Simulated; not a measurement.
## InGaN$_{2}$: single-point calculation

The run: single-point calculation of InGaN$_{2}$ (P3m1, 8 atoms in the cell). Method and program: DFT r2SCAN, scalar-relativistic, plane waves, PAW, no spin polarisation.

The structure derives from a Materials Project entry. It belongs to a series of runs on one base structure; here: the relaxed cell repeated 2 times.

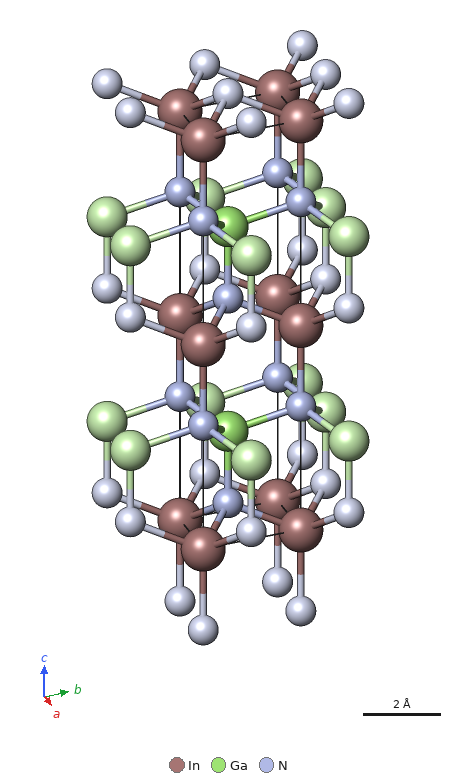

Figure 1. The input geometry (ball-and-stick view of the cell of the calculation, seen slightly off an axis; neighbours outside the cell are drawn fainter). An atom can appear more than once, as a periodic image.

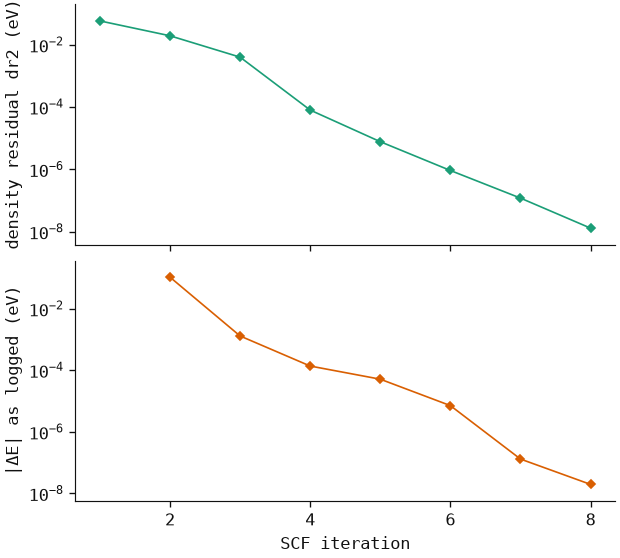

Figure 2. Convergence of the self-consistent field: density residual dr2 and size of the energy change against the SCF iteration. The residual falls at every step.

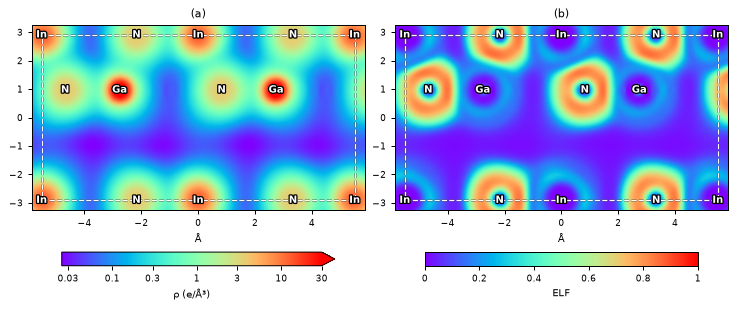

Figure 3. (a) valence charge density (pseudo); (b) ELF on the (110) plane of the calculation cell. The section cuts through In, Ga and N sites. Ga–N (1.92 Å): ρ is about 0.81 e/Å³ halfway; the ELF is about 0.50 at the midpoint. In–N (2.10 Å): the density is about 0.64 e/Å³ at the midpoint; the ELF is about 0.25 at the midpoint. Ga–N (2.03 Å): the density is about 0.64 e/Å³ at the midpoint; the ELF is about 0.45 at the midpoint. In–N (2.18 Å): ρ is about 0.56 e/Å³ halfway; the ELF is about 0.25 at the midpoint. Away from the nuclei the density in this plane falls to 0.03 e/Å³ at its lowest. Core electrons are frozen (PAW), so the fields are smoothed inside the atomic spheres.

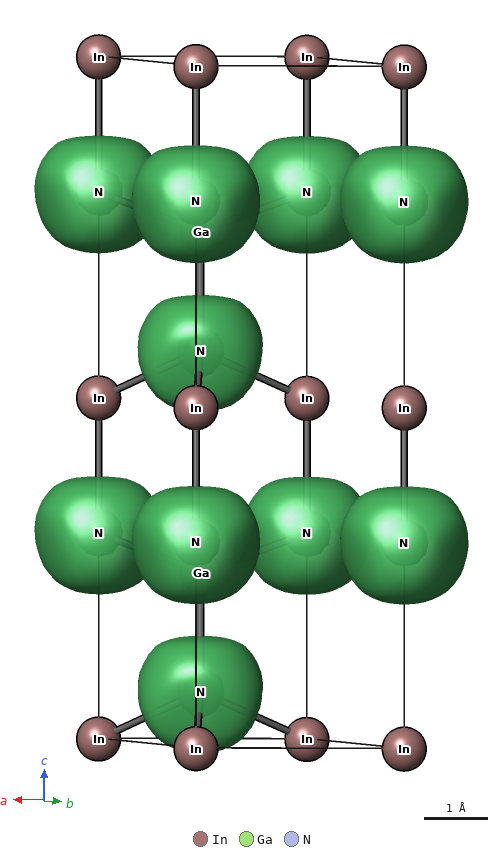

Figure 4. Isosurface of the ELF at 0.6 (green), seen at an oblique angle. Only the valence region is drawn (cores and ρ < 0.01 e/Å³ removed). Sticks mark near contacts. The outline is the calculation cell. Profiles from the grid: Ga–N (1.92 Å): the ELF is about 0.50 at the midpoint. In–N (2.10 Å): the ELF is about 0.25 at the midpoint.

The input that produced these results follows, with the program's output.

The input
```yaml
crystal:
  lattice:
    - [3.3593733127, 0.0, 0.0]
    - [-1.6796866563, 2.9093026296, 0.0]
    - [0.0, 0.0, 11.0097808274]
  atoms:
    - { symbol: In, position: [0.0, 0.0, 0.4988175434] }
    - { symbol: In, position: [0.0, 0.0, 0.9988175434] }
    - { symbol: Ga, position: [0.6666666667, 0.3333333333, 0.2477427943] }
    - { symbol: Ga, position: [0.6666666667, 0.3333333333, 0.7477427943] }
    - { symbol: "N", position: [0.6666666667, 0.3333333333, 0.0730941684] }
    - { symbol: "N", position: [0.6666666667, 0.3333333333, 0.5730941684] }
    - { symbol: "N", position: [0.0, 0.0, 0.301144994] }
    - { symbol: "N", position: [0.0, 0.0, 0.801144994] }
basis:
  ecutwfc: 500
kpoints:
  mp_grid: { grid: [12, 12, 4] }
hamiltonian:
  xc: r2scan
scf:
  occupations: { method: gaussian, width: 0.05 }
output:
  forces: true
  stress: true
  eigenvalues: true
  write_density: true
  write_potential: true
  elf: true
  volumetric_format: npy
```

Run as:
```bash
dft run input.yaml --threads 2 --pin off --max-ram 5120MiB --backend cpu --events-out ev --progress --plain --runs-dir out
```

Log
```
Engine: dft, aarch64-unknown-linux-gnu
Pseudopotentials: kind: paw
Pseudopotential: In, paw, valence charge 13, recommended cutoff 500 eV (meta_gga), In.paw
Pseudopotential: Ga, paw, valence charge 13, recommended cutoff 500 eV (meta_gga), Ga.paw
Pseudopotential: N, paw, valence charge 5, recommended cutoff 500 eV (meta_gga), N.paw
Functional definition: r2SCAN
  parameter k0 = 0.174
  parameter k1 = 0.065
  parameter a1 = 4.9479
  exchange = r2scan_x(k0 = k0, k1 = k1, a1 = a1)
  correlation = r2scan_c
Crystal: 8 atoms, lattice volume = 107.603 Å³
Basis set: ecut = 500 eV, 2729 PW (Γ), exchange–correlation on 100×100×324 points (64 copies of the dense FFT grid, shifted against one another)
Bands: 44, of which v1, the nominal top of the filled ones, is band 36 counted from 1 (35 counted from 0)
Symmetry: 12 space group operations
Space group: P3m1 (ITA 156), of the structure as read, at distance tolerance 4.8e-5 Å
k-points: 69 of 576 (time reversal used)
Non-local potential: In, projectors of the file, l = 0: 2, l = 1: 2, l = 2: 2, l = 3: 2
Non-local potential: Ga, projectors of the file, l = 0: 2, l = 1: 2, l = 2: 3, l = 3: 1
Non-local potential: N, projectors of the file, l = 0: 2, l = 1: 2, l = 2: 1
PAW form: soft (Blöchl's): semilocal exchange-correlation on the pseudo side does not see the compensation charge
PAW frozen core: In, regenerated for the run's functional (the file was generated under x = pbe(κ = 0.804, μ = 0.2195149727645171), c = pbe(β = 0.06672455060314922))
PAW frozen core: Ga, regenerated for the run's functional (the file was generated under x = pbe(κ = 0.804, μ = 0.2195149727645171), c = pbe(β = 0.06672455060314922))
PAW frozen core: N, regenerated for the run's functional (the file was generated under x = pbe(κ = 0.804, μ = 0.2195149727645171), c = pbe(β = 0.06672455060314922))
PAW one-centre angular grid: In, 590 points (default); XC on 289 of its mesh's 2783 points in the sphere
PAW one-centre angular grid: Ga, 590 points (default); XC on 160 Gauss nodes
PAW one-centre angular grid: N, 302 points (default); XC on 160 Gauss nodes
Initial density: superposition of atomic densities (neutral atoms: chi_scale 0, normalization atom), corrected by the library's trained network
Initial wavefunctions: pseudopotential atomic-orbital guess
Functional: x = r2scan, c = r2scan; τ floored in thin density (d = 2e-4 eV/Å³)
SCF iter   1: F=—  HF=-20345.660679 eV  |F-HF|=—  |Δ(HF+E_count)|=         —  Δρ=1.08e-2  dr2=5.83e-2  dr2_τ=3.25e-1  ethr=1.77e-3  ⟨swp⟩=6.6  Hψ=11792  notcnv=0  defer=8
preconditioner: auto → Resta (q_TF=auto, 2.552 Å⁻¹)  ε∞=4.4  [insulator: Δε(μ)=0.671 eV  Ē_g=16.533 eV  σ=0.050 eV  W_gap=1.00  n_scr=38 (ndim 8)  ℏωp=30.4 eV  f_vac=0.010  D(μ)=0.00/eV (n_scr^D=0)  ε∞_Penn≈4.4]
SCF iter   2: F=—  HF=-20345.766461 eV  |F-HF|=—  |Δ(HF+E_count)|=   1.06e-1  Δρ=5.32e-3  dr2=1.94e-2  dr2_τ=7.48e-4  ethr=8.09e-5  ⟨swp⟩=2.6  Hψ=6540  notcnv=0  defer=213
SCF iter   3: F=—  HF=-20345.765165 eV  |F-HF|=—  |Δ(HF+E_count)|=   1.30e-3  Δρ=2.89e-3  dr2=4.00e-3  dr2_τ=2.36e-4  ethr=2.70e-5  ⟨swp⟩=3.0  Hψ=5639  notcnv=0  defer=213
SCF iter   4: F=—  HF=-20345.765302 eV  |F-HF|=—  |Δ(HF+E_count)|=   1.37e-4  Δρ=3.14e-4  dr2=7.99e-5  dr2_τ=1.51e-5  ethr=5.55e-6  ⟨swp⟩=2.0  Hψ=5307  notcnv=0  defer=213
SCF iter   5: F=—  HF=-20345.765353 eV  |F-HF|=—  |Δ(HF+E_count)|=   5.12e-5  Δρ=1.01e-4  dr2=7.70e-6  dr2_τ=5.51e-7  ethr=1.11e-7  ⟨swp⟩=2.1  Hψ=3778  notcnv=0  defer=213
SCF iter   6: F=—  HF=-20345.765360 eV  |F-HF|=—  |Δ(HF+E_count)|=   7.09e-6  Δρ=2.87e-5  dr2=9.17e-7  dr2_τ=1.10e-7  ethr=1.07e-8  ⟨swp⟩=2.0  Hψ=5211  notcnv=0  defer=213
SCF iter   7: F=—  HF=-20345.765360 eV  |F-HF|=—  |Δ(HF+E_count)|=   1.30e-7  Δρ=1.10e-5  dr2=1.19e-7  dr2_τ=1.48e-8  ethr=1.27e-9  ⟨swp⟩=2.0  Hψ=5169  notcnv=0  defer=213
SCF iter   8: F=-20345.765360 eV  HF=-20345.765360 eV  |F-HF|=2.12e-9  |Δ(HF+E_count)|=   1.95e-8  Δρ=3.04e-6  dr2=1.29e-8  dr2_τ=6.15e-10  ethr=1.39e-10  ⟨swp⟩=13.9  Hψ=20890  notcnv=0
SCF 1 converged in 8 iterations: F = -20345.765360 eV  dr2 = 1.29e-8
  greatest PAW one-centre occupation: 0.995 electrons in one spin orbital (limit 2), on the Ga atom at site 3 (counted from 0), in its partial waves of l = 2
SCF converged after 8 iterations
Free energy (F): -20345.765360 eV
Harris-Foulkes:  -20345.765360 eV  (|F-HF|=2.12e-9)
Internal energy: -20345.765360 eV  (E = F + TS)
E sigma→0 (E₀):  -20345.765360 eV
Fermi energy:    9.826484 eV
--- Per-component energies (eV) ---
  E_band       = -58.150079
  E_kinetic    = 1241.175632
  E_local      = -6525.244778  (includes V_loc(G=0)·N_el)
  E_nonlocal   = 1784.068214
  E_hartree    = 2824.477599
  E_xc         = -761.513186
  E_vxc        = -665.086612  (∫ρ·V_xc dr)
  E_paw        = -12908.988964  (= ΣΔE_a)
  E_vpaw       = -1581.710316  (= ΣTr[D̂ρ^β])
  E_aug_tail   = -0.000003  (compensation charges beyond the density's cutoff)
  E_vtau       = 39.690814  (kinetic-family band-sum trace: ∫τ·v_τ [+ j·A + Jᵃ·Aᵃ] dr)
  E_ewald      = -6000.246567
  E_core_change = 0.506694  (= ΣΔE_core)
  E_smearing   = -0.000000  (= −TS)
  E_closure    = 0.000000  (closes the sum)
  Σ components = -20345.765360   (vs F -20345.765360, Δ=0.00e0)
--- Forces (eV/Å), atoms counted from 1 ---
  atom   1  In    -0.00000000     0.00000000    -0.00234230
  atom   2  In     0.00000000     0.00000000    -0.00234230
  atom   3  Ga     0.00000000    -0.00000000    -0.00116774
  atom   4  Ga     0.00000000    -0.00000000    -0.00116774
  atom   5  N      0.00000000     0.00000000     0.00154828
  atom   6  N      0.00000000     0.00000000     0.00154828
  atom   7  N      0.00000000     0.00000000     0.00200419
  atom   8  N      0.00000000     0.00000000     0.00200419
  max |Σ_I F_I| component: 8.49e-5 eV/Å
--- Stress (GPa, compression-positive) ---
       -0.002120       0.000000       0.000000
       -0.000000      -0.002120       0.000000
        0.000000       0.000000      -0.013766
  P = ⅓ Tr σ = -0.0060 GPa (-0.060 kbar)
--- Band table (eV; the first three rows and the last of 69) ---
  k-point 0: bands = ["-6.6493", "-6.5033", "-6.2572", "-6.2109", "-4.6417", "-4.6417", "-4.6406", "-4.6406", "-4.6153", "-4.5067", "-4.5067", "-4.4837", "-4.4837", "-4.3643", "-4.3643", "-4.3390", "-4.3390", "-4.2000", "-3.9725", "-3.9725", "-3.9675", "-3.9675", "-3.9174", "-2.7753", "2.8215", "5.3467", "5.8407", "8.2511", "8.2511", "8.4966", "8.4966", "9.1787", "9.2238", "9.2238", "9.4910", "9.4910", "10.1594", "12.4913", "13.1140", "13.2971", "16.6786", "17.6159", "18.7668", "19.2232"]
  k-point 1: bands = ["-6.6281", "-6.5246", "-6.2516", "-6.2193", "-4.6416", "-4.6416", "-4.6409", "-4.6409", "-4.5915", "-4.5035", "-4.5035", "-4.4873", "-4.4873", "-4.3602", "-4.3602", "-4.3590", "-4.3424", "-4.3424", "-3.9718", "-3.9718", "-3.9682", "-3.9682", "-3.6607", "-2.9165", "3.0605", "4.5641", "6.6558", "8.2801", "8.2801", "8.4505", "8.4505", "8.5903", "9.2730", "9.2730", "9.4589", "9.4589", "10.7028", "12.1626", "13.2061", "13.2962", "16.8397", "17.4984", "18.9555", "19.2239"]
  k-point 2: bands = ["-6.5765", "-6.5765", "-6.2368", "-6.2368", "-4.6414", "-4.6414", "-4.6414", "-4.6414", "-4.5117", "-4.5117", "-4.4956", "-4.4956", "-4.4956", "-4.4956", "-4.3511", "-4.3511", "-4.3511", "-4.3511", "-3.9700", "-3.9700", "-3.9700", "-3.9700", "-3.2616", "-3.2616", "3.6951", "3.6951", "7.6530", "7.6530", "8.3575", "8.3575", "8.3575", "8.3575", "9.3738", "9.3738", "9.3738", "9.3738", "11.4867", "11.4867", "13.2791", "13.2791", "17.1906", "17.1906", "19.2335", "19.2335"]
  k-point 68: bands = ["-6.4523", "-6.4523", "-6.0063", "-6.0063", "-4.5838", "-4.5838", "-4.5258", "-4.5258", "-4.4998", "-4.4998", "-4.4624", "-4.4624", "-4.2051", "-4.2051", "-4.1607", "-4.1607", "-4.0760", "-4.0760", "-4.0287", "-4.0287", "-2.7233", "-2.7233", "-1.9467", "-1.9467", "3.6229", "3.6229", "4.4212", "4.4212", "4.8429", "4.8429", "6.6182", "6.6182", "7.1100", "7.1100", "7.5343", "7.5343", "15.1004", "15.1004", "15.9199", "15.9199", "15.9974", "15.9974", "17.4428", "17.4428"]
```

Key numbers

```csv
quantity,value
outcome,converged
space group (tolerance 0.01 Å),P3m1 (156)
electrons treated,72
free energy,−20345.7654 eV
Fermi energy,9.826 eV
gap on the k-point mesh,0.67 eV
pressure,−0.01 GPa
largest force (length of the vector),0.002 eV/Å
hardware,"2 threads of Arm Neoverse V2, 24 GiB of memory available, shared host"
wall time,39 s (CPU time 77 s)
peak memory,0.71 GiB
```
